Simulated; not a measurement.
# Cubic BN: infrared lines

BN, cubic, space group F4̄3m (No. 216), with a = 3.580 Å. Zone-centre modes computed with LDA by finite displacements in a 4 × 4 × 4 supercell (a plane-wave cutoff of 420 eV and 12 × 12 × 12 k-points for the unit cell), at the computed lattice constants. Each line is drawn with a width of 6 cm⁻¹, chosen for the plot; the lines are those of transverse modes, and the longitudinal ones of polar modes lie higher.

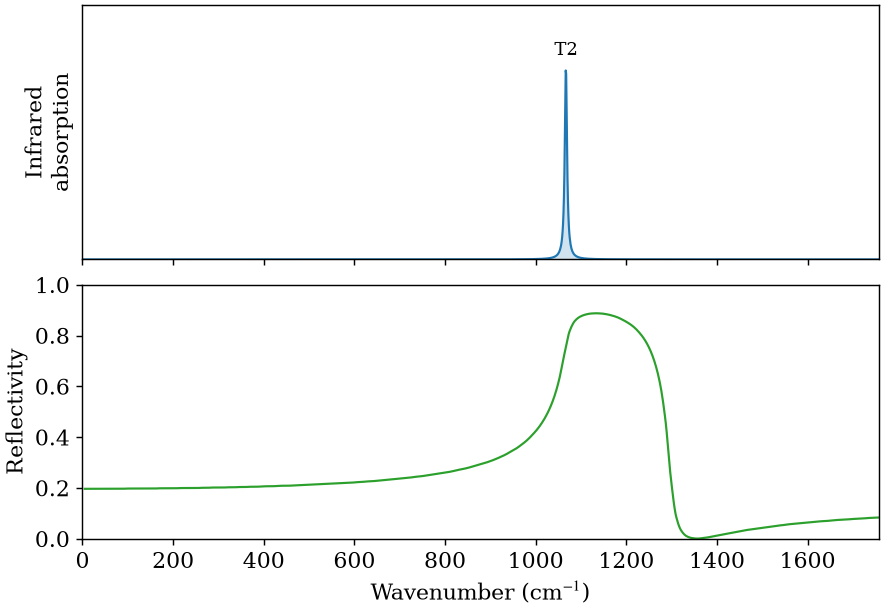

With two atoms in the primitive cell there are 3 optical modes. The two transverse ones lie at 1066.7 cm⁻¹; the longitudinal one is lifted by its electric field. More than 80 % of the light is reflected from about 1075 to 1235 cm⁻¹: the reststrahlen band. The reflectivity treats each mode as an oscillator whose damping is assumed to be 2 % of its frequency.

Cost of the run (finite-displacement phonons and thermal conductivity, LDA, BN, 2 atoms in the unit cell, k-mesh 12×12×12, cutoff 420 eV, supercell 4×4×4, third-order supercell 4×4×4, dense mesh 29×29×29): 2.6 min of wall time on 1 × NVIDIA GB200 (shared by up to 2 runs) with 18 threads of Arm Neoverse V2, shared host.
